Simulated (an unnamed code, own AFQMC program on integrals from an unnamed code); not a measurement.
# ZnNH₂ (quartet): AFQMC on the coupled-cluster ladder as a fragment species, def2-TZVP, part 2 of 2

unnamed code, Gaussian basis, and an in-house AFQMC program on its integrals; all values are calculated; def2-TZVP, frozen cores.

### Step 9. B2PLYP (unrestricted)

in.yaml reads:

```yaml
crystal:
  periodic: [false, false, false]
  atoms:
    - {symbol: N, position_ang: [-0.496245, 0.617434, -0.094338]}
    - {symbol: Zn, position_ang: [0.704224, -1.048798, 0.133593]}
    - {symbol: H, position_ang: [-0.789571, 0.272775, -1.065920]}
    - {symbol: H, position_ang: [-0.873608, 1.533789, 0.312664]}
basis:
  gaussian: {orbitals: def2-TZVP}
magnetization: {spin_polarized: true, initial_magnetization: 3}
hamiltonian: {xc: {name: B2PLYP}}
correlation: {electrons: outside_noble_gas}
```

The run is started by

```
dft run in.yaml --threads 1 --pin off --events-out ev --progress --plain --max-ram 5632MiB --backend cpu
```

Standard output, cut to the lines that bear on the results:

```text
Functional definition: B2PLYP
  name "B2PLYP"
  cite "Grimme, J. Chem. Phys. 124, 034108 (2006) doi:10.1063/1.2148954"
  cite "Becke, Phys. Rev. A 38, 3098 (1988) doi:10.1103/PhysRevA.38.3098"
  cite "Lee, Yang & Parr, Phys. Rev. B 37, 785 (1988) doi:10.1103/PhysRevB.37.785"
[...]
708 factors; integrals over basis functions are off by at most 8.4e-4 eV
[...]
mean field -49922.99161178 eV, -1834.6361027139 hartree, gradient 1.6e-6 eV, S^2 3.758276; 6 other end points of the search recorded, 0 dependent functions left out
10 core orbitals not correlated: weight in the atoms' cores, before any rotation towards them, 1.000 or more for the frozen orbitals, at most 0.000 for the correlated occupied ones
reference -49922.99174109 eV, -1834.6361074658 hartree; 11, 8 occupied and 70, 73 virtual orbitals, 708 factors
second order -18.30893788 eV of doubles, -0.00000000 eV of singles
Total energy: -49927.93515431 eV, -1834.8177745511 hartree
```

Wall time 10 s (1 thread of AMD EPYC 7R13 (Zen 3), shared host); peak memory 2.4 GiB.

From the report: ⟨S²⟩ of the determinant 3.758 (pure quartet: 3.75).

### Step 10. CCSD(T) on UHF

Edit in.yaml of step 9 so:

```diff
@@ -8,5 +8,4 @@
 basis:
-  gaussian: {orbitals: def2-TZVP}
+  gaussian: {orbitals: "def2-QZVPP.json"}
 magnetization: {spin_polarized: true, initial_magnetization: 3}
-hamiltonian: {xc: {name: B2PLYP}}
-correlation: {electrons: outside_noble_gas}
+correlation: {method: ccsd_t, electrons: outside_noble_gas}
```

The run is started by

```
dft run in.yaml --threads 1 --pin off --events-out ev --progress --plain --max-ram 16896MiB --backend cuda --devices 0, --max-vram 18GiB
```

Standard output, cut to the lines that bear on the results:

```text
Functional definition: HF
  name "HF"
  cite "Fock, Z. Phys. 61, 126 (1930) doi:10.1007/BF01340294"
  parent pbe
[...]
1406 factors; integrals over basis functions are off by at most 6.1e-4 eV
[...]
mean field -49887.82091932 eV, -1833.3436036053 hartree, gradient 2.1e-6 eV, S^2 3.764994; 13 other end points of the search recorded, 0 dependent functions left out
determinant -49887.82091932 eV, -1833.3436036053 hartree, with singles and doubles -49906.13958729 eV, -1834.0168022367 hartree
determinant -49887.65354775 eV, -1833.3374528138 hartree, with singles and doubles -49905.92389192 eV, -1834.0088755778 hartree
determinant -49886.68222589 eV, -1833.3017573937 hartree, with singles and doubles -49905.19394398 eV, -1833.9820504858 hartree
determinant -49885.35273929 eV, -1833.2528996622 hartree, with singles and doubles -49903.68553678 eV, -1833.9266175436 hartree
determinant -49885.02011907 eV, -1833.2406760946 hartree, with singles and doubles -49903.31340022 eV, -1833.9129417775 hartree
determinant -49884.92704549 eV, -1833.2372557036 hartree, with singles and doubles -49903.35231410 eV, -1833.9143718360 hartree
determinant -49887.82091932 eV, -1833.3436036053 hartree, with singles and doubles -49905.94411567 eV, -1834.0096187871 hartree
determinant -49887.65354775 eV, -1833.3374528138 hartree, with singles and doubles -49905.72195804 eV, -1834.0014546448 hartree
10 core orbitals not correlated: weight in the atoms' cores, before any rotation towards them, 1.000 or more for the frozen orbitals, at most 0.000 for the correlated occupied ones
reference -49887.82091932 eV, -1833.3436036053 hartree; 11, 8 occupied and 196, 199 virtual orbitals, 1406 factors
second order -18.91725611 eV of doubles, -0.00000000 eV of singles
cycle   1  -18.12319481 eV  change    1.6e-6 eV  update   3.2e-6
perturbative correction -0.61170471 eV, -0.0224797335 hartree
Total energy: -49906.55581883 eV, -1834.0320984636 hartree
```

It took 31 s on 1 × NVIDIA H100 80GB HBM3 with 1 thread of AMD EPYC 7R13 (Zen 3), shared host; peak host memory 2.4 GiB.

From the report: ⟨S²⟩ of the determinant 3.765 (pure quartet: 3.75); correlation -18.7349 eV; T1 0.021; largest double amplitude 0.03.

### Step 11. Phaseless AFQMC, CISD trial on UHF

It reads the integrals that the CCSD(T) run on this determinant wrote.

The run is started by

```
afqmc ham --method phaseless --trial cisd --walkers 2800 --populations 20 --least-time 60 --time-step 0.005 --steps-per-block 50 --equilibration-blocks 40 --max-blocks 4000 --target-error 0.00026 --factor-cut 1e-05 --start spin_pure --seed 7697 --release-times 0.24,0.51,0.99,1.5 --release-step 0.03 --release-every 4 --taylor-order 6
```

Standard output:

```text
orbitals 81  electrons 11 8  factors 634 of 708
reference energy -1833.29717406 Eh
CCSD correlation -0.54673257 Eh in 17 cycles, weight of the determinant in the CISD state 0.8819
energy of the start -1833.842939 Eh
 block  time / (1/Eh)  mean weight  energy / Eh
     1     0.250  0.9998  -1833.841982
     2     0.500  1.0005  -1833.848863
     3     0.750  0.9995  -1833.851693
     4     1.000  1.0008  -1833.853091
     5     1.250  1.0000  -1833.856276
     6     1.500  0.9999  -1833.855934
     7     1.750  1.0005  -1833.856019
     8     2.000  0.9997  -1833.855385
     9     2.250  1.0008  -1833.857896
    10     2.500  1.0006  -1833.857771
    11     2.750  1.0016  -1833.854962
    13     3.250  0.9995  -1833.859537
    15     3.750  1.0006  -1833.857292
    17     4.250  1.0002  -1833.860175
    19     4.750  0.9998  -1833.859276
    21     5.250  1.0000  -1833.858241
    23     5.750  0.9993  -1833.858145
    25     6.250  1.0000  -1833.858896
    27     6.750  0.9997  -1833.857786
    29     7.250  1.0001  -1833.859144
    31     7.750  1.0005  -1833.855794
    33     8.250  1.0001  -1833.857064
    35     8.750  0.9999  -1833.857404
    37     9.250  1.0000  -1833.858534
    39     9.750  1.0006  -1833.858488
    41    10.250  0.9991  -1833.856053
    43    10.750  1.0002  -1833.857199
    45    11.250  1.0010  -1833.857798
    47    11.750  0.9997  -1833.855094
    49    12.250  0.9997  -1833.860025
    51    12.750  1.0009  -1833.858792
    53    13.250  0.9996  -1833.859380
    55    13.750  1.0007  -1833.858189
    57    14.250  0.9998  -1833.857818
    59    14.750  0.9995  -1833.857499
    61    15.250  1.0004  -1833.856434
    63    15.750  1.0004  -1833.856813
    65    16.250  1.0001  -1833.856577
    67    16.750  0.9993  -1833.856838
    69    17.250  1.0002  -1833.858010
    71    17.750  0.9984  -1833.857914
    73    18.250  0.9998  -1833.859174
    75    18.750  1.0007  -1833.857216
    77    19.250  1.0005  -1833.856968
    79    19.750  1.0001  -1833.859552
    81    20.250  1.0002  -1833.857656
    83    20.750  1.0001  -1833.857267
    85    21.250  0.9994  -1833.856396
    87    21.750  0.9999  -1833.859747
    89    22.250  1.0000  -1833.858243
error from the spread of 20 populations
released: time / (1/Eh)  energy / Eh  error  mean overlap
  0.24  -1833.858369  0.000185  0.9888
  0.51  -1833.858020  0.000273  0.9858
  0.99  -1833.857962  0.000374  0.9803
  1.50  -1833.857303  0.000617  0.9887
energy -1833.857792 +/- 0.000253 Eh
```

Energy -49901.8127 ± 0.0069 eV. Caveats: constraint bias not in the error.

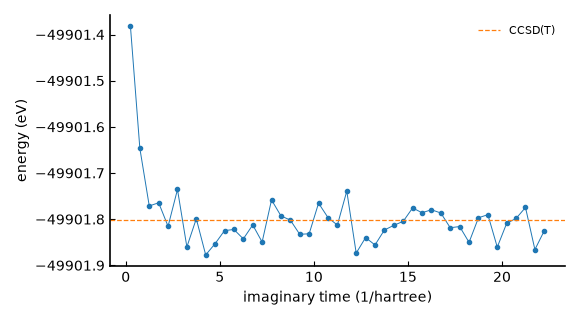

Block energies along the walk.

### Step 12. Phaseless AFQMC, single-determinant trial on UHF

It reads the integrals that the CCSD(T) run on this determinant wrote.

The run is started by

```
afqmc ham --method phaseless --trial hf --walkers 2800 --populations 20 --least-time 40 --time-step 0.005 --steps-per-block 20 --equilibration-blocks 160 --max-blocks 4000 --target-error 0.0013 --factor-cut 1e-05 --start spin_pure --seed 4051 --taylor-order 6
```

Standard output:

```text
orbitals 81  electrons 11 8  factors 634 of 708
reference energy -1833.29717406 Eh
CCSD correlation -0.54673257 Eh in 17 cycles, weight of the determinant in the CISD state 0.8819
energy of the start -1833.297587 Eh
 block  time / (1/Eh)  mean weight  energy / Eh
     1     0.100  1.0054  -1833.577830
     2     0.200  1.0053  -1833.686257
     3     0.300  1.0050  -1833.731606
     4     0.400  1.0020  -1833.765877
     5     0.500  1.0017  -1833.779697
     6     0.600  1.0018  -1833.800764
     7     0.700  1.0023  -1833.808446
     8     0.800  1.0018  -1833.821488
     9     0.900  1.0013  -1833.830496
    10     1.000  1.0008  -1833.838269
    13     1.300  0.9997  -1833.842939
    19     1.900  0.9995  -1833.845265
    25     2.500  1.0007  -1833.855628
    31     3.100  1.0002  -1833.871797
    37     3.700  0.9990  -1833.844544
    43     4.300  1.0002  -1833.861249
    49     4.900  1.0002  -1833.860798
    55     5.500  1.0001  -1833.843772
    61     6.100  1.0004  -1833.864425
    67     6.700  1.0001  -1833.864285
    73     7.300  1.0002  -1833.855792
    79     7.900  1.0001  -1833.858001
    85     8.500  0.9995  -1833.866305
    91     9.100  1.0000  -1833.852052
    97     9.700  0.9996  -1833.864164
   103    10.300  1.0002  -1833.856415
   109    10.900  1.0003  -1833.859368
   115    11.500  0.9990  -1833.856441
   121    12.100  1.0003  -1833.863161
   127    12.700  1.0007  -1833.864083
   133    13.300  1.0003  -1833.869441
   139    13.900  0.9985  -1833.851674
   145    14.500  0.9993  -1833.858848
   151    15.100  1.0006  -1833.878440
   157    15.700  1.0000  -1833.852331
   163    16.300  0.9993  -1833.849775
   169    16.900  1.0004  -1833.860664
   175    17.500  1.0007  -1833.860631
   181    18.100  0.9995  -1833.868725
   187    18.700  1.0005  -1833.858996
   193    19.300  0.9996  -1833.865723
   199    19.900  0.9998  -1833.859086
   205    20.500  0.9995  -1833.858950
   211    21.100  0.9996  -1833.865281
   217    21.700  1.0004  -1833.858386
   223    22.300  1.0001  -1833.855982
   229    22.900  1.0007  -1833.866575
   235    23.500  0.9996  -1833.859977
   241    24.100  1.0003  -1833.872258
   247    24.700  0.9995  -1833.872069
   253    25.300  1.0000  -1833.854981
   259    25.900  0.9997  -1833.854753
   265    26.500  0.9997  -1833.853278
error from the spread of 20 populations
energy -1833.859818 +/- 0.001267 Eh
```

Energy -49901.8678 ± 0.0345 eV. Caveats: constraint bias not in the error.

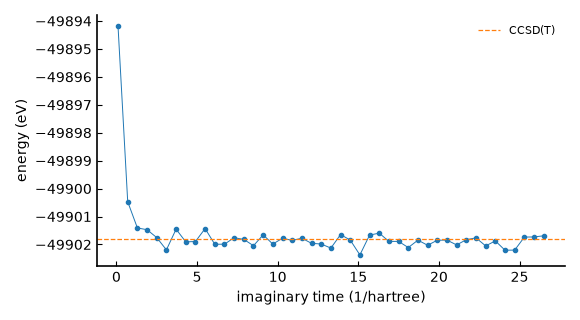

Block energies along the walk.

### Step 13. Free-projection AFQMC, CISD trial on UHF

It reads the integrals that the CCSD(T) run on this determinant wrote.

The run is started by

```
afqmc ham --method free --trial cisd --walkers 2800 --time-step 0.03 --max-blocks 4000 --target-error 0.00052 --factor-cut 1e-05 --seed 6591 --times 0,0.21,0.42,0.81,1.2,1.8,2.4,3 --taylor-order 8
```

Standard output:

```text
orbitals 81  electrons 11 8  factors 634 of 708
reference energy -1833.29717406 Eh
CCSD correlation -0.54673257 Eh in 17 cycles, weight of the determinant in the CISD state 0.8819
repeat  energy at the last time / Eh  error
    10  -1833.859500  0.000800
    20  -1833.858818  0.000614
time / (1/Eh)  energy / Eh  error  mean overlap
  0.00  -1833.843990  0.000132  1.1337
  0.21  -1833.852576  0.000157  1.1341
  0.42  -1833.855416  0.000198  1.1307
  0.81  -1833.856760  0.000301  1.1319
  1.20  -1833.857061  0.000171  1.1363
  1.80  -1833.857956  0.000416  1.1267
  2.40  -1833.857755  0.000569  1.1323
  3.00  -1833.858993  0.000556  1.0985
energy -1833.858993 +/- 0.000556 Eh
```

Energy -49901.8454 ± 0.0151 eV. Caveats: remainder of the start not in the error.

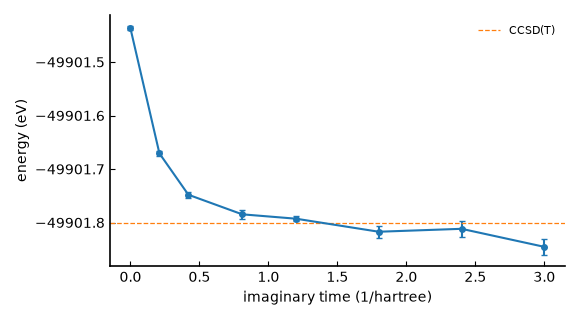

Energy against projection time, with error bars.

### Step 14. All levels side by side

On the UHF determinant, counted from CCSD(T) (a yardstick, not exact):

| level | energy (eV) | from CCSD(T) (kcal/mol) | statistical error (kcal/mol) |
| --- | --- | --- | --- |
| HF | -49886.5575 | +351.54 |  |
| MP2 | -49901.8590 | -1.32 |  |
| CCSD | -49901.4349 | +8.46 |  |
| CCSD(T) | -49901.8018 | 0.00 |  |
| Phaseless AFQMC, CISD trial, step 0.005, 2800 walkers | -49901.8127 | -0.25 | 0.16 |
| Phaseless AFQMC, single-determinant trial, step 0.005, 2800 walkers | -49901.8678 | -1.52 | 0.79 |
| Free-projection AFQMC, CISD trial, step 0.03, 2800 walkers | -49901.8454 | -1.01 | 0.35 |

The functionals' totals stand on their own zeros and serve differences with other points: PBE -49928.416 eV; r2SCAN -49936.454 eV; PBE0 -49929.085 eV; B3LYP -49938.984 eV; wB97M-V -49933.997 eV; B2PLYP -49927.935 eV.

### Step 15. Outcome

The summary covers parts 1 to 2.

| quantity | value |
| --- | --- |
| Phaseless AFQMC, CISD trial on UHF from CCSD(T) | -0.25 ± 0.16 kcal/mol |
| Phaseless AFQMC, single-determinant trial on UHF from CCSD(T) | -1.52 ± 0.79 kcal/mol |
| Free-projection AFQMC, CISD trial on UHF from CCSD(T) | -1.01 ± 0.35 kcal/mol |

On UHF the phaseless walk with the CISD trial lies -0.25 kcal/mol from CCSD(T), within three error bars. Free projection has no constraint; at the last time it gives -1.01 ± 0.35 kcal/mol, and from a start that isn't spin pure other spins can mix in. Error bars are statistical and leave out the constraint, the time step and what remains of the start.
